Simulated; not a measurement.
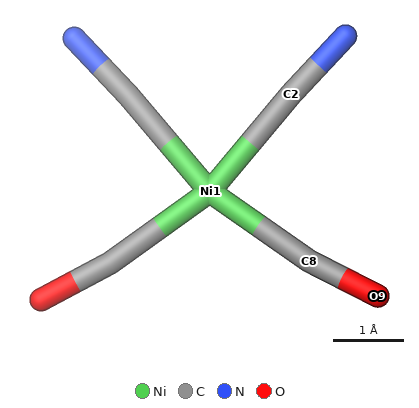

Figure 1. The structure as given in the input (stick view, seen on its broad side; atoms are numbered from 1 in the order of the input). Sticks mark near contacts. Bond lengths as drawn: C–N 1.15 Å, C–Ni 1.77 to 1.83 Å and C–O 1.13 Å.

## Geometry relaxation of C$_{4}$N$_{2}$NiO$_{2}$

- system: C$_{4}$N$_{2}$NiO$_{2}$ (cis-Ni(CN)2(CO)2)
- method: RKS PBE0-D4/def2-SVP

The geometry: GFN2-xTB start. Figures and captions count atoms from 1; the log counts them from 0 in places.

### The program's output
```
Functional definition: PBE0
  name "PBE0"
  cite "Adamo & Barone, J. Chem. Phys. 110, 6158 (1999) doi:10.1063/1.478522"
  cite "Perdew, Burke & Ernzerhof, Phys. Rev. Lett. 77, 3865 (1996) doi:10.1103/PhysRevLett.77.3865"
  parent pbe
  parameter a = 0.25
  parameter kappa = 0.804
  parameter beta = 0.06672455060314922
  exchange = (1 - a)*pbe_x(kappa = kappa, mu = beta*pi^2/3) + a*exact_x
  correlation = pbe_c(beta = beta)
these checks for a lower state are left out or cut short: stability, starts, cluster_reference, orbital_swaps, neighbouring_geometries, increment
1625 factors; integrals over basis functions are off by at most 4.2e-4 eV
mean field evaluation 1: about -52222.8048 eV, gradient 6.0e1 eV
mean field evaluation 2: about -52200.3053 eV, gradient 1.2e2 eV
mean field evaluation 4: about -52229.3333 eV, gradient 3.1e1 eV
mean field evaluation 8: about -52230.5912 eV, gradient 1.8e-1 eV
mean field evaluation 16: about -52230.7763 eV, gradient 2.8e-4 eV
mean field -52230.77631920 eV, -1919.4456264387 hartree, gradient 4.8e-6 eV, S^2 0.000000; 0 other end points of the search recorded, 0 dependent functions left out
the calculation of the forces begins
reference -52230.77635218 eV, -1919.4456276507 hartree; 41, 41 occupied and 102, 102 virtual orbitals, 1625 factors
relax step   1: F+E_penalty+E_count = -52231.03516123 eV  Δ(F+E_penalty+E_count) = +0.000e0 eV  max|allowed force component| = 1.992e0 eV/Å  Δτ_max = 0.0000 Å  (20 SCF iters, accepted)
these checks for a lower state are left out or cut short: stability, starts, cluster_reference, orbital_swaps, neighbouring_geometries, increment
1625 factors; integrals over basis functions are off by at most 4.5e-4 eV
mean field -52230.86782595 eV, -1919.4489892500 hartree, gradient 5.0e-6 eV, S^2 0.000000; 0 other end points of the search recorded, 0 dependent functions left out
the calculation of the forces begins
reference -52230.86785900 eV, -1919.4489904645 hartree; 41, 41 occupied and 102, 102 virtual orbitals, 1625 factors
relax step   2: F+E_penalty+E_count = -52231.12407350 eV  Δ(F+E_penalty+E_count) = -8.891e-2 eV  max|allowed force component| = 7.061e-1 eV/Å  Δτ_max = 0.0523 Å  (26 SCF iters, accepted)
these checks for a lower state are left out or cut short: stability, starts, cluster_reference, orbital_swaps, neighbouring_geometries, increment
1625 factors; integrals over basis functions are off by at most 4.5e-4 eV
mean field evaluation 32: about -52230.7321 eV, gradient 1.5e-1 eV
mean field -52230.91401624 eV, -1919.4506867118 hartree, gradient 5.2e-6 eV, S^2 0.000000; 0 other end points of the search recorded, 0 dependent functions left out
the calculation of the forces begins
reference -52230.91404948 eV, -1919.4506879334 hartree; 41, 41 occupied and 102, 102 virtual orbitals, 1625 factors
relax step   3: F+E_penalty+E_count = -52231.16717747 eV  Δ(F+E_penalty+E_count) = -4.310e-2 eV  max|allowed force component| = 3.688e-1 eV/Å  Δτ_max = 0.0567 Å  (25 SCF iters, accepted)
these checks for a lower state are left out or cut short: stability, starts, cluster_reference, orbital_swaps, neighbouring_geometries, increment
1625 factors; integrals over basis functions are off by at most 4.5e-4 eV
mean field -52230.92162990 eV, -1919.4509665087 hartree, gradient 5.4e-6 eV, S^2 0.000000; 0 other end points of the search recorded, 0 dependent functions left out
the calculation of the forces begins
reference -52230.92166315 eV, -1919.4509677306 hartree; 41, 41 occupied and 102, 102 virtual orbitals, 1625 factors
relax step   4: F+E_penalty+E_count = -52231.17407082 eV  Δ(F+E_penalty+E_count) = -6.893e-3 eV  max|allowed force component| = 1.725e-1 eV/Å  Δτ_max = 0.0406 Å  (25 SCF iters, accepted)
these checks for a lower state are left out or cut short: stability, starts, cluster_reference, orbital_swaps, neighbouring_geometries, increment
1625 factors; integrals over basis functions are off by at most 4.4e-4 eV
mean field -52230.92439934 eV, -1919.4510682837 hartree, gradient 5.5e-6 eV, S^2 0.000000; 0 other end points of the search recorded, 0 dependent functions left out
the calculation of the forces begins
reference -52230.92443264 eV, -1919.4510695073 hartree; 41, 41 occupied and 102, 102 virtual orbitals, 1625 factors
relax step   5: F+E_penalty+E_count = -52231.17693400 eV  Δ(F+E_penalty+E_count) = -2.863e-3 eV  max|allowed force component| = 4.012e-2 eV/Å  Δτ_max = 0.0338 Å  (25 SCF iters, accepted)
these checks for a lower state are left out or cut short: stability, starts, cluster_reference, orbital_swaps, neighbouring_geometries, increment
1625 factors; integrals over basis functions are off by at most 4.5e-4 eV
mean field -52230.92470547 eV, -1919.4510795336 hartree, gradient 5.4e-6 eV, S^2 0.000000; 0 other end points of the search recorded, 0 dependent functions left out
the calculation of the forces begins
reference -52230.92473869 eV, -1919.4510807543 hartree; 41, 41 occupied and 102, 102 virtual orbitals, 1625 factors
relax step   6: F+E_penalty+E_count = -52231.17719541 eV  Δ(F+E_penalty+E_count) = -2.614e-4 eV  max|allowed force component| = 1.292e-2 eV/Å  Δτ_max = 0.0159 Å  (26 SCF iters, accepted)
```

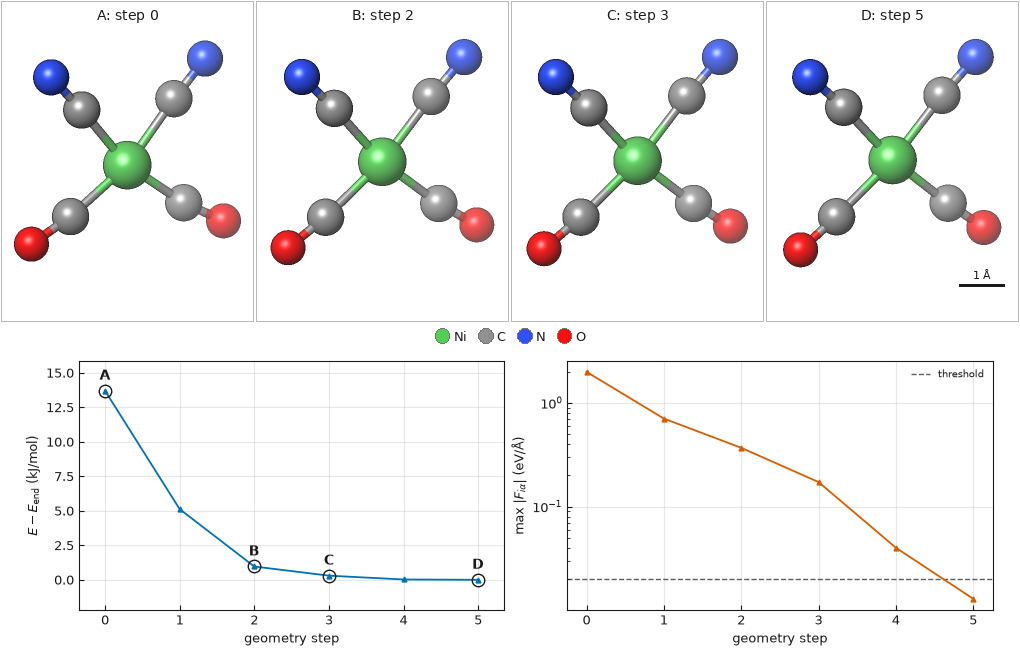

Figure 2. Frames of the relaxation (ball-and-stick view, seen at a tilt) above the curves, on which the letters mark them (the first geometry is step 0 here and step 1 in the log).

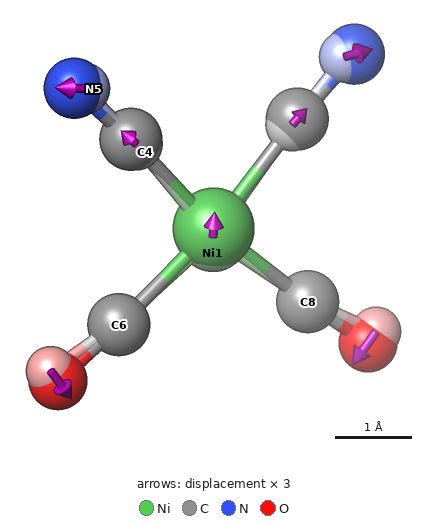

Figure 3. Start (faint) and end (solid) with the displacements as pink arrows, magnified 3 times (ball-and-stick view, seen at a tilt). The two geometries are laid on each other by the best rigid fit. After 5 geometry steps the energy has fallen by 13.7 kJ/mol. The largest force component goes from 2 to 0.013 eV/Å. The largest move after the best rigid fit is that of O9, 0.18 Å. Largest moves by element: O 0.18 Å, N 0.15 Å, Ni 0.12 Å, C 0.10 Å. Distances before and after: Ni1–C6 1.769 → 1.827 Å, C2–N3 1.147 → 1.163 Å, Ni1–C2 1.829 → 1.840 Å. Among the angles that change: C6–Ni1–C8 109.5° → 102.3°, C2–Ni1–C6 165.5° → 171.8°, C2–Ni1–C4 80.3° → 85.9°. (Atoms are counted from 1 in the order of the input.)

```
Total energy: -52231.17722863 eV, -1919.4603595886 hartree
Atom 0 at    -0.082872    -0.082870     0.000745 Å, force    -0.012881    -0.012917     0.000035 eV/Å
Atom 1 at     1.755894    -0.016626    -0.028061 Å, force     0.005102     0.004299     0.000036 eV/Å
Atom 2 at     2.917187    -0.067307    -0.047153 Å, force     0.004002    -0.001698     0.000033 eV/Å
Atom 3 at    -0.016676     1.756079     0.013875 Å, force     0.004291     0.005067     0.000026 eV/Å
Atom 4 at    -0.067352     2.917485     0.023888 Å, force    -0.001719     0.003998    -0.000102 eV/Å
Atom 5 at    -1.899584     0.112091     0.030598 Å, force    -0.000467    -0.000443     0.000052 eV/Å
Atom 6 at    -3.010927     0.292075     0.049112 Å, force    -0.001313     0.003467     0.000172 eV/Å
Atom 7 at     0.112153    -1.899745    -0.015940 Å, force    -0.000459    -0.000562    -0.000217 eV/Å
Atom 8 at     0.292178    -3.011181    -0.027053 Å, force     0.003445    -0.001211    -0.000034 eV/Å
Dipole moment:    -1.183346    -1.183494     0.009705 e Å
Checks for a lower state left out: stability, starts, cluster_reference, orbital_swaps, neighbouring_geometries, increment
```

### Trajectory as extended XYZ (Å, eV, eV/Å), 6 frames, from step=1 to step=6
```
9
Properties=species:S:1:pos:R:3:forces:R:3 step=1 energy=-52231.03516
Ni   -0.1685   -0.1669   -0.0111    0.7942   0.7984  -0.0205
C     1.6539   -0.0135   -0.0321   -1.6672  -0.1820   0.0166
N     2.8005    0.0185   -0.0474    1.9884   0.0333  -0.0263
C    -0.0123    1.6557    0.0200   -0.1898  -1.6795  -0.0294
N     0.0223    2.8022    0.0321    0.0370   1.9918   0.0287
C    -1.9117    0.1314    0.0226   -1.0386   0.1999   0.0262
O    -2.9880    0.4682    0.0505    0.0332  -0.1570  -0.0083
C     0.1315   -1.9102   -0.0267    0.2073  -1.0420   0.0512
O     0.4724   -2.9854   -0.0080   -0.1645   0.0371  -0.0382
9
Properties=species:S:1:pos:R:3:forces:R:3 step=2 energy=-52231.12407
Ni   -0.1477   -0.1465   -0.0066    0.5354   0.5389  -0.0261
C     1.6827   -0.0197   -0.0325    0.3555  -0.0750  -0.0047
N     2.8466   -0.0058   -0.0510   -0.1980  -0.0259   0.0031
C    -0.0188    1.6841    0.0212   -0.0763   0.3511  -0.0067
N    -0.0029    2.8480    0.0324   -0.0271  -0.1990   0.0047
C    -1.9160    0.1244    0.0229   -0.7044   0.1777   0.0270
O    -3.0015    0.4299    0.0476    0.0872  -0.1507  -0.0110
C     0.1243   -1.9149   -0.0237    0.1844  -0.7061   0.0462
O     0.4333   -2.9996   -0.0102   -0.1568   0.0890  -0.0326
9
Properties=species:S:1:pos:R:3:forces:R:3 step=3 energy=-52231.16718
Ni   -0.1137   -0.1128   -0.0109    0.1125   0.1129   0.0184
C     1.7262   -0.0244   -0.0327    0.3377  -0.0067  -0.0104
N     2.8915   -0.0400   -0.0488   -0.3657  -0.0190   0.0054
C    -0.0241    1.7269    0.0187   -0.0062   0.3407  -0.0116
N    -0.0384    2.8923    0.0328   -0.0201  -0.3688   0.0005
C    -1.9222    0.1202    0.0245   -0.2316   0.1298   0.0015
O    -3.0195    0.3782    0.0505    0.1679  -0.1254  -0.0059
C     0.1199   -1.9216   -0.0222    0.1364  -0.2366   0.0211
O     0.3804   -3.0187   -0.0121   -0.1308   0.1730  -0.0190
9
Properties=species:S:1:pos:R:3:forces:R:3 step=4 energy=-52231.17407
Ni   -0.0945   -0.0942    0.0024   -0.0814  -0.0805  -0.0392
C     1.7441   -0.0238   -0.0293    0.1627   0.0291   0.0030
N     2.9074   -0.0564   -0.0516   -0.1703  -0.0163   0.0039
C    -0.0236    1.7447    0.0187    0.0295   0.1648   0.0003
N    -0.0555    2.9082    0.0260   -0.0168  -0.1725   0.0025
C    -1.9153    0.1157    0.0274    0.0258   0.0772   0.0201
O    -3.0189    0.3394    0.0469    0.0346  -0.0625  -0.0089
C     0.1155   -1.9150   -0.0197    0.0823   0.0185   0.0371
O     0.3408   -3.0185   -0.0208   -0.0665   0.0422  -0.0188
9
Properties=species:S:1:pos:R:3:forces:R:3 step=5 energy=-52231.17693
Ni   -0.0868   -0.0868    0.0008    0.0401   0.0401  -0.0003
C     1.7529   -0.0152   -0.0284   -0.0062  -0.0352  -0.0005
N     2.9140   -0.0734   -0.0485   -0.0076   0.0143   0.0008
C    -0.0152    1.7531    0.0144   -0.0353  -0.0063   0.0004
N    -0.0733    2.9143    0.0251    0.0142  -0.0076  -0.0006
C    -1.9032    0.1161    0.0302    0.0134  -0.0029  -0.0002
O    -3.0125    0.3077    0.0482   -0.0116  -0.0040   0.0005
C     0.1162   -1.9032   -0.0156   -0.0030   0.0136   0.0001
O     0.3080   -3.0126   -0.0262   -0.0040  -0.0120  -0.0003
9
Properties=species:S:1:pos:R:3:forces:R:3 step=6 energy=-52231.17719
Ni   -0.0829   -0.0829    0.0007   -0.0129  -0.0129   0.0000
C     1.7559   -0.0166   -0.0281    0.0051   0.0043   0.0000
N     2.9172   -0.0673   -0.0472    0.0040  -0.0017   0.0000
C    -0.0167    1.7561    0.0139    0.0043   0.0051   0.0000
N    -0.0674    2.9175    0.0239   -0.0017   0.0040  -0.0001
C    -1.8996    0.1121    0.0306   -0.0005  -0.0004   0.0001
O    -3.0109    0.2921    0.0491   -0.0013   0.0035   0.0002
C     0.1122   -1.8997   -0.0159   -0.0005  -0.0006  -0.0002
O     0.2922   -3.0112   -0.0271    0.0034  -0.0012   0.0000
```

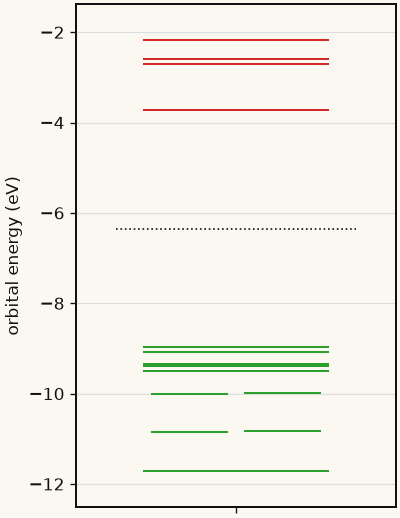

Figure 4. Orbital energies near the frontier; the dotted line parts filled from empty levels, and levels within 0.02 eV of each other stand side by side. Highest filled −8.97 eV, lowest empty −3.73 eV, 5.24 eV apart.

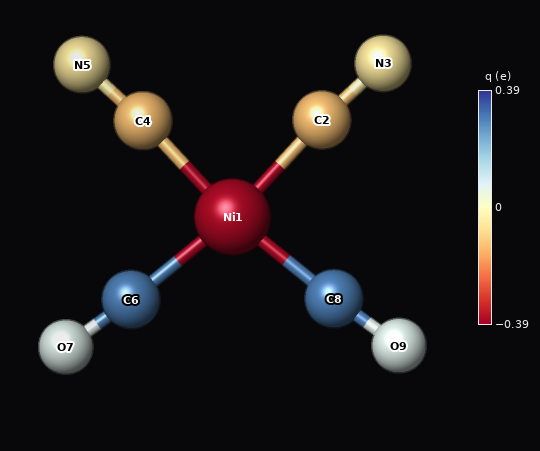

Figure 5. Mulliken charges, as the colour of each atom (ball-and-stick view, seen on its broad side; atoms are numbered from 1 in the order of the input). By element: Ni −0.37, C −0.12 to +0.29, N −0.05 and O +0.06 e.

This output came from the following input.

### The input
```yaml
crystal:
  periodic: [false, false, false]
  atoms:
    - {symbol: Ni, position_ang: [-0.168540, -0.166910, -0.011050]}
    - {symbol: C, position_ang: [1.653930, -0.013480, -0.032050]}
    - {symbol: N, position_ang: [2.800540, 0.018490, -0.047370]}
    - {symbol: C, position_ang: [-0.012350, 1.655690, 0.019990]}
    - {symbol: N, position_ang: [0.022260, 2.802230, 0.032130]}
    - {symbol: C, position_ang: [-1.911710, 0.131390, 0.022570]}
    - {symbol: O, position_ang: [-2.988010, 0.468180, 0.050520]}
    - {symbol: C, position_ang: [0.131480, -1.910160, -0.026740]}
    - {symbol: O, position_ang: [0.472400, -2.985430, -0.007990]}
basis:
  gaussian: {orbitals: def2-SVP}
hamiltonian: {xc: pbe0, dispersion: d4}
scf: {lower_state_search: "off"}
output: {orbitals: {seedname: orbitals}}
relax: {f_tol: 0.02, max_steps: 100}
```

Run as:
```bash
dft run in.yaml --threads 4 --pin off --events-out ev --progress --plain --max-ram 8704MiB
```

### Key numbers

```csv
quantity,value
outcome,converged
total energy,−52231.1772 eV
mean-field energy,−52230.9247 eV
dispersion energy,−0.2525 eV
HOMO,−8.97 eV
LUMO,−3.73 eV
largest force (length of the vector) at the end,0.018 eV/Å
dipole moment,8.04 D
hardware,"4 threads of Arm Neoverse N1, 23 GiB of memory available, shared host"
wall time,27 s (CPU time 96 s)
peak memory,0.41 GiB
```
